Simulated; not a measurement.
# NaH: the best doping with electrons

NaH in the cubic space group Fm3̄m; a = 4.791 Å, at 300 K. The bands were computed in the unnamed code with PBEsol on 24 × 24 × 24 k-points. Transport follows from them with one relaxation time τ for all states and with bands that stay as they are when carriers are added. The cell was relaxed with the same functional.

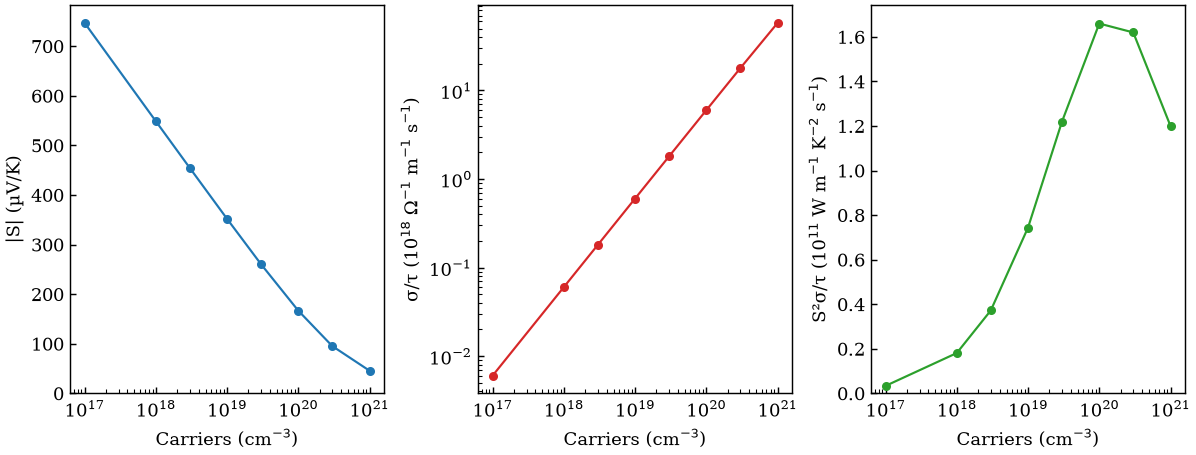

More electrons conduct better but lower |S|; S²σ weighs the two. Of the dopings shown, 10²⁰ cm⁻³ gives the largest S²σ/τ, 1.66 × 10¹¹ W m⁻¹ K⁻² s⁻¹, with |S| = 167 µV/K. To turn this into a power factor one needs τ, which these bands don't give: with τ = 10 fs it would be 17 µW cm⁻¹ K⁻². Dopants may not dissolve in such amounts.

Wall times in the study that this comes from, which may hold more runs than are used here (unnamed code, PBEsol, NaH, 2 atoms, cutoff 420 eV), all on 2 threads of Arm Neoverse V2, shared host:

| run | k-mesh | dense mesh | runs | wall time |
| --- | --- | --- | --- | --- |
| SCF | 6×6×6 | – | 1 | 0.29 s |
| cell relaxation | 8×8×8 | – | 2 | 0.67 to 1.3 s each |
| SCF, dense-mesh levels and bands, from a saved state | 8×8×8 | 24×24×24 | 1 | 1.9 s |
| SCF and states at listed k-points, from a saved state | 8×8×8 | – | 1 | 0.94 s |
